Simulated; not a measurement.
# ZrSe₂: electron bands

ZrSe₂ (space group P3̄m1, No. 164), a = 3.798 Å and c = 6.192 Å. The plot shows bands taken from an LDA calculation by the program (a plane-wave cutoff of 420 eV and 12 × 12 × 6 k-points). Dots are the computed points. Zero is the top of the valence band.

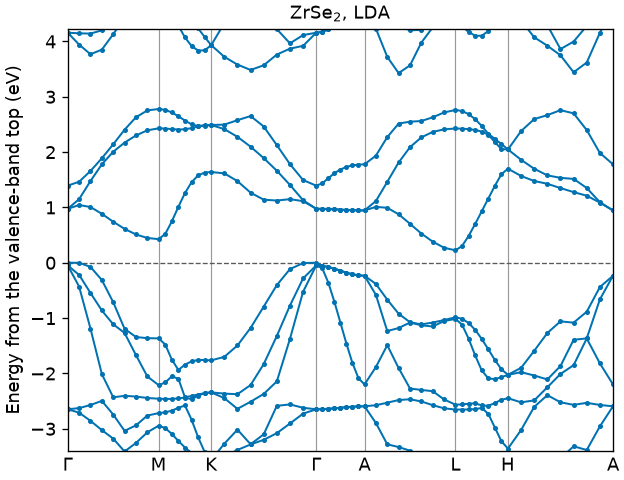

**Where on the path does the valence band peak?** At Γ.

**Where does the lowest empty state lie?** At L.

**Is the gap on this path direct, and how large is it?** Indirect, 0.22 eV; the smallest vertical gap is 0.97 eV.

Gaps from LDA tend to fall short of measured ones, often by a third or more. Spin–orbit coupling isn't included.

Measured cost of the runs behind these results (LDA, ZrSe2, 3 atoms, k-mesh 12×12×6, cutoff 420 eV), all on 4 threads of AMD EPYC 9R14 (Zen 4), shared host:

| run | dense mesh | wall time |
| --- | --- | --- |
| SCF | – | 2.3 s |
| SCF, dense-mesh levels and bands, from a saved state | 18×18×8 | 4.2 s |
